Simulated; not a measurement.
## Run report: Be4Os, single-point calculation

Be4Os (I4/m, 5 atoms in the cell), computed with DFT, RPBE, plane waves, PAW, Ueff = 8 eV on Os d, no spin polarisation.

The structure was made by a generator, so it may or may not be a known phase. Figures and captions count atoms from 1; the log counts them from 0 in places.

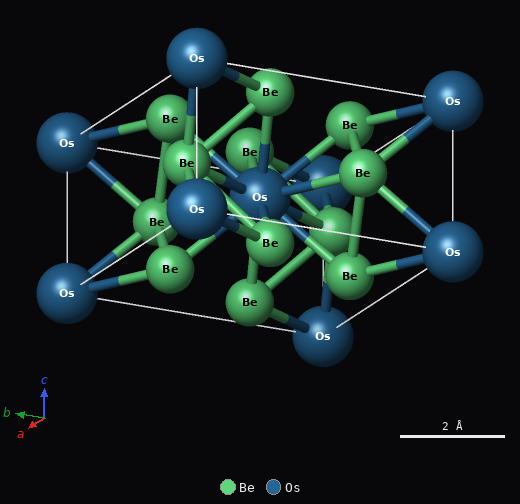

**Figure 1.** The structure (ball-and-stick view of the cell 2 times as large as that of the calculation, set on its symmetry axes, seen at an oblique angle). An atom can appear more than once, as a periodic image.

Input
```yaml
crystal:
  lattice:
    - [-2.7824491029, 2.7824491029, 1.5462903516]
    - [2.7824491029, -2.7824491029, 1.5462903516]
    - [2.7824491029, 2.7824491029, -1.5462903516]
  atoms:
    - { symbol: Be, position: [0.7952838491, 0.389980178, 0.1852640271] }
    - { symbol: Be, position: [0.389980178, 0.2047161509, 0.5946963288] }
    - { symbol: Be, position: [0.610019822, 0.7952838491, 0.4053036712] }
    - { symbol: Be, position: [0.2047161509, 0.610019822, 0.8147359729] }
    - { symbol: Os, position: [0.0, 0.0, 0.0] }
basis:
  ecutwfc: "800 eV"
kpoints:
  mp_grid: { grid: [14, 14, 14] }
hamiltonian:
  xc: rpbe
  hubbard: { sites: [{ species: Os, l: d, u_eff: 8.0 }], double_counting: fll }
scf:
  occupations: { method: gaussian, width: 0.1 }
output:
  forces: true
  eigenvalues: true
  stress: true
```

Run as:
```bash
dft run input.yaml --threads 1 --pin off --max-ram 2560MiB --backend cpu --events-out ev --progress --plain --runs-dir out
```

The program's output
```
Be: projections on atomic orbitals take those of the free atom [He] 2s2, of charge +0.00 (hamiltonian.pseudopotentials.projection_atoms); the dataset's partial waves leave at most 1.1e-9 of an orbital's norm unspanned inside its sphere
Os: projections on atomic orbitals take those of the free atom [Kr 4d10 4f14] 5s2 5p6 5d6 6s2, of charge +0.00 (hamiltonian.pseudopotentials.projection_atoms); the dataset's partial waves leave at most 7.8e-5 of an orbital's norm unspanned inside its sphere
Engine: dft, x86_64-unknown-linux-gnu
Pseudopotentials: kind: paw
Pseudopotential: Be, paw, valence charge 2, recommended cutoff 420 eV (normal), Be.paw
Pseudopotential: Os, paw, valence charge 16, recommended cutoff 420 eV (normal), Os.paw
Functional definition: RPBE
  parameter kappa = 0.804
  parameter beta = 0.06672455060314922
  exchange = rpbe_x(kappa = kappa, mu = beta*pi^2/3)
  correlation = pbe_c(beta = beta)
Crystal: 5 atoms, lattice volume = 47.886 Å³
Basis set: ecut = 800 eV, 2435 PW (Γ), exchange–correlation on 80×80×80 points (8 copies of the dense FFT grid, shifted against one another)
Bands: 17, of which v1, the nominal top of the filled ones, is band 12 counted from 1 (11 counted from 0)
Symmetry: 8 space group operations
Space group: I4/m (ITA 87), of the structure as read, at distance tolerance 3.6e-5 Å
k-points: 376 of 2744
Non-local potential: Be, projectors of the file, l = 0: 2, l = 1: 2, l = 2: 1
Non-local potential: Os, projectors of the file, l = 0: 3, l = 1: 2, l = 2: 2, l = 3: 1
PAW form: soft (Blöchl's): semilocal exchange-correlation on the pseudo side does not see the compensation charge
PAW frozen core: Be, regenerated for the run's functional, and the local potential with it (the file was generated under x = pbe(κ = 0.804, μ = 0.2195149727645171), c = pbe(β = 0.06672455060314922))
PAW frozen core: Os, regenerated for the run's functional, and the local potential with it (the file was generated under x = pbe(κ = 0.804, μ = 0.2195149727645171), c = pbe(β = 0.06672455060314922))
PAW one-centre angular grid: Be, 110 points (default); XC on 64 Gauss nodes
PAW one-centre angular grid: Os, 590 points (default); XC on 64 Gauss nodes
Initial density: superposition of atomic densities (chi_scale 0.1, normalization cell, long waves of neutral atoms under a Hubbard term (reshape's long-wave potential 0.00 eV rms, cloud 2.40 Å wide))
Initial wavefunctions: pseudopotential atomic-orbital guess
Functional: x = rpbe, c = pbe(β = 0.06672455060314922)
SCF iter   1: F=—  HF=-11765.740557 eV  |F-HF|=—  |Δ(HF+E_count)|=         —  Δρ=5.23e-2  dr2=1.37e0  ethr=3.10e-3  ⟨swp⟩=5.6  Hψ=32042  notcnv=0
preconditioner: auto → none  [insulator: Δε(μ)=0.125 eV  Ē_g=8.251 eV  σ=0.100 eV  W_gap=0.62  n_scr=16 (ndim 8)  ℏωp=21.5 eV  f_vac=0.000  D(μ)=0.08/eV (n_scr^D=0)  ε∞_Penn≈7.8]
SCF iter   2: F=—  HF=-11767.040079 eV  |F-HF|=—  |Δ(HF+E_count)|=    1.30e0  Δρ=4.60e-2  dr2=2.10e0  ethr=3.10e-3  ⟨swp⟩=2.0  Hψ=15110  notcnv=0  defer=303
SCF iter   3: F=—  HF=-11767.268450 eV  |F-HF|=—  |Δ(HF+E_count)|=   2.28e-1  Δρ=2.81e-2  dr2=6.57e-1  ethr=3.10e-3  ⟨swp⟩=2.0  Hψ=14652  notcnv=0  defer=277
SCF iter   4: F=—  HF=-11767.303989 eV  |F-HF|=—  |Δ(HF+E_count)|=   3.55e-2  Δρ=4.58e-3  dr2=5.83e-3  ethr=2.74e-3  ⟨swp⟩=2.0  Hψ=9930  notcnv=0  defer=271
SCF iter   5: F=—  HF=-11767.326547 eV  |F-HF|=—  |Δ(HF+E_count)|=   2.26e-2  Δρ=1.25e-3  dr2=4.16e-4  ethr=2.43e-5  ⟨swp⟩=1.8  Hψ=10165  notcnv=0  defer=259
SCF iter   6: F=—  HF=-11767.327538 eV  |F-HF|=—  |Δ(HF+E_count)|=   9.90e-4  Δρ=3.36e-4  dr2=2.00e-5  ethr=1.73e-6  ⟨swp⟩=2.3  Hψ=9646  notcnv=0  defer=259
SCF iter   7: F=—  HF=-11767.327650 eV  |F-HF|=—  |Δ(HF+E_count)|=   1.12e-4  Δρ=8.13e-5  dr2=3.20e-6  ethr=8.35e-8  ⟨swp⟩=2.0  Hψ=10594  notcnv=0  defer=259
SCF iter   8: F=—  HF=-11767.327652 eV  |F-HF|=—  |Δ(HF+E_count)|=   2.39e-6  Δρ=1.87e-5  dr2=6.36e-8  ethr=4.17e-10  ⟨swp⟩=6.2  Hψ=31014  notcnv=0
SCF iter   9: F=—  HF=-11767.327652 eV  |F-HF|=—  |Δ(HF+E_count)|=   1.73e-7  Δρ=1.43e-5  dr2=1.23e-7  ethr=2.65e-10  ⟨swp⟩=4.0  Hψ=18614  notcnv=0
SCF iter  10: F=-11767.327652 eV  HF=-11767.327652 eV  |F-HF|=1.43e-9  |Δ(HF+E_count)|=   1.39e-8  Δρ=1.50e-6  dr2=1.71e-9  ethr=2.65e-10  ⟨swp⟩=2.0  Hψ=21638  notcnv=0
SCF 1 converged in 10 iterations: F = -11767.327652 eV  dr2 = 1.71e-9
  greatest PAW one-centre occupation: 1.000 electrons in one spin orbital (limit 2), on the Os atom at site 4 (counted from 0), in its partial waves of l = 0
```

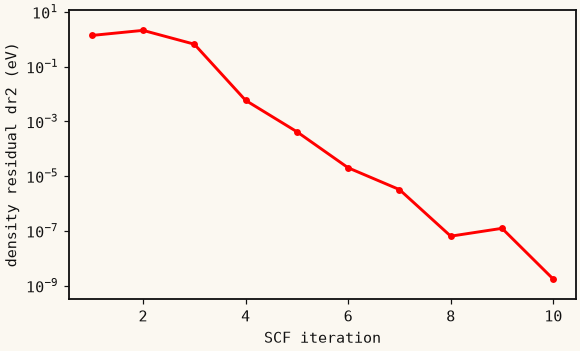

**Figure 2.** Convergence of the self-consistent field: density residual dr2 against the SCF iteration. The residual falls almost steadily, with no more than small rises.

```
SCF converged after 10 iterations
Free energy (F): -11767.327652 eV
Harris-Foulkes:  -11767.327652 eV  (|F-HF|=1.43e-9)
Internal energy: -11767.323028 eV  (E = F + TS)
E sigma→0 (E₀):  -11767.325340 eV
Entropy (-TS):   -0.004625 eV (-0.925 meV/atom)
Fermi energy:    12.098349 eV
--- Per-component energies (eV) ---
  E_band       = -209.241171
  E_kinetic    = 650.801154
  E_local      = -1736.409342  (includes V_loc(G=0)·N_el)
  E_nonlocal   = 15.731602
  E_hartree    = 733.545395
  E_xc         = -347.342127
  E_vxc        = -368.586453  (∫ρ·V_xc dr)
  E_hubbard    = 5.593588  (on-site DFT+U / exact-exchange correction)
  E_vhub       = -21.641143  (the Hubbard potential's part of the band-sum identity)
  E_paw        = -9268.145253  (= ΣΔE_a)
  E_vpaw       = -216.225708  (= ΣTr[D̂ρ^β])
  E_aug_tail   = -0.000036  (compensation charges beyond the density's cutoff)
  E_ewald      = -1821.048389
  E_core_change = -0.049621  (= ΣΔE_core)
  E_smearing   = -0.004625  (= −TS)
  E_closure    = -0.000000  (closes the sum)
  Σ components = -11767.327652   (vs F -11767.327652, Δ=0.00e0)
--- Forces (eV/Å), atoms counted from 1 ---
  atom   1  Be     0.14205291    -0.19254017     0.00000000
  atom   2  Be     0.19254017     0.14205291     0.00000000
  atom   3  Be    -0.19254017    -0.14205291     0.00000000
  atom   4  Be    -0.14205291     0.19254017     0.00000000
  atom   5  Os    -0.00000000    -0.00000000     0.00000000
  max |Σ_I F_I| component: 9.47e-30 eV/Å
--- Stress (GPa, compression-positive) ---
       -1.361752      -0.000000       0.000000
        0.000000      -1.361752       0.000000
        0.000000       0.000000      -1.592267
  P = ⅓ Tr σ = -1.4386 GPa (-14.386 kbar)
--- Band table (eV; the first three rows and the last of 376) ---
  k-point 0: bands = ["-71.5064", "-31.1945", "-31.0822", "-31.0822", "2.0141", "5.1122", "7.0584", "8.2793", "8.2793", "8.4947", "10.8394", "10.8394", "12.0726", "16.6906", "17.3157", "19.5126", "19.5126"]
  k-point 1: bands = ["-71.5064", "-31.1945", "-31.0824", "-31.0822", "2.0602", "5.1368", "7.0230", "8.2650", "8.3196", "8.4296", "10.5088", "10.9354", "12.3785", "16.6087", "17.3618", "19.4661", "19.5825"]
  k-point 2: bands = ["-71.5063", "-31.1947", "-31.0832", "-31.0822", "2.1964", "5.2000", "6.9163", "8.2255", "8.2795", "8.4361", "9.9569", "11.1624", "12.8188", "16.4763", "17.4867", "19.1541", "19.3450"]
  k-point 375: bands = ["-71.5062", "-31.1961", "-31.0873", "-31.0873", "4.5250", "5.3295", "6.7641", "6.7641", "8.6270", "9.1523", "9.1523", "9.6609", "12.1158", "13.3275", "19.5246", "19.5246", "20.0453"]
Occupation matrices written to [file]
```

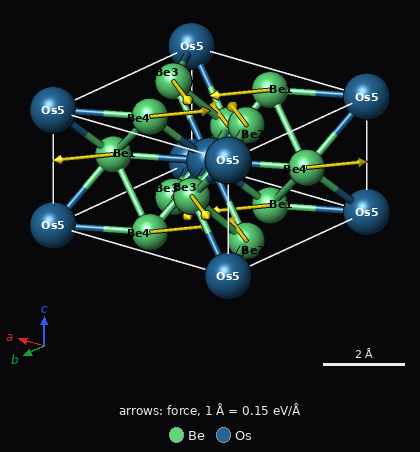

**Figure 3.** Forces on the atoms as yellow arrows (ball-and-stick view of the cell 2 times as large as that of the calculation, set on its symmetry axes, seen at an oblique angle; atoms are numbered from 1 in the order of the input). The largest act on all 4 Be atoms (0.24 eV/Å). The geometry is not a stationary point of this energy.

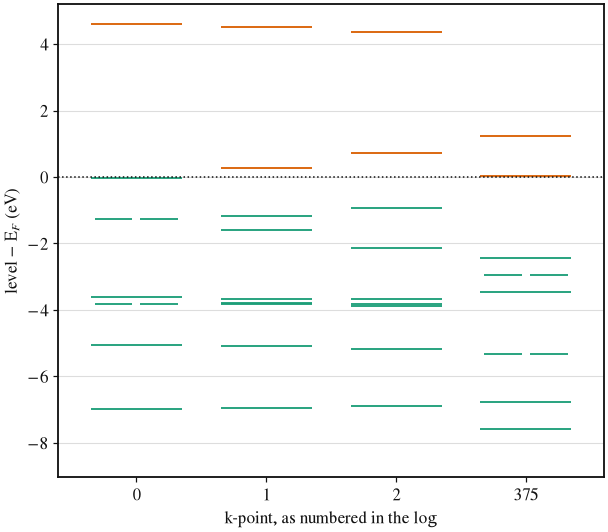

**Figure 4.** Kohn–Sham levels near the Fermi level (dotted) at the few k-points that the log prints; levels within 0.02 eV of each other stand side by side. The system is metallic on the full mesh.

Results in brief

```csv
quantity,value
outcome,converged
space group (tolerance 0.01 Å),I4/m (87)
electrons treated,24
free energy,−11767.3277 eV
Fermi energy,12.098 eV
gap on the k-point mesh,none (metallic)
pressure,−1.44 GPa
largest force (length of the vector),0.239 eV/Å
hardware,"1 thread of Intel Xeon @ 2.70GHz, 189 GiB of memory available, shared host"
wall time,64 s
peak memory,1.3 GiB
```

Remarks

Settings chosen away from the usual ones: basis.ecutwfc set to 800 eV (from 420); hamiltonian.hubbard set to {"sites": [{"species": "Os", "l": "d", "u_eff": 8.0}], "double_counting": "fll"}; hamiltonian.xc set to rpbe (from pbe). Spin–orbit coupling is left out, which matters for Os.
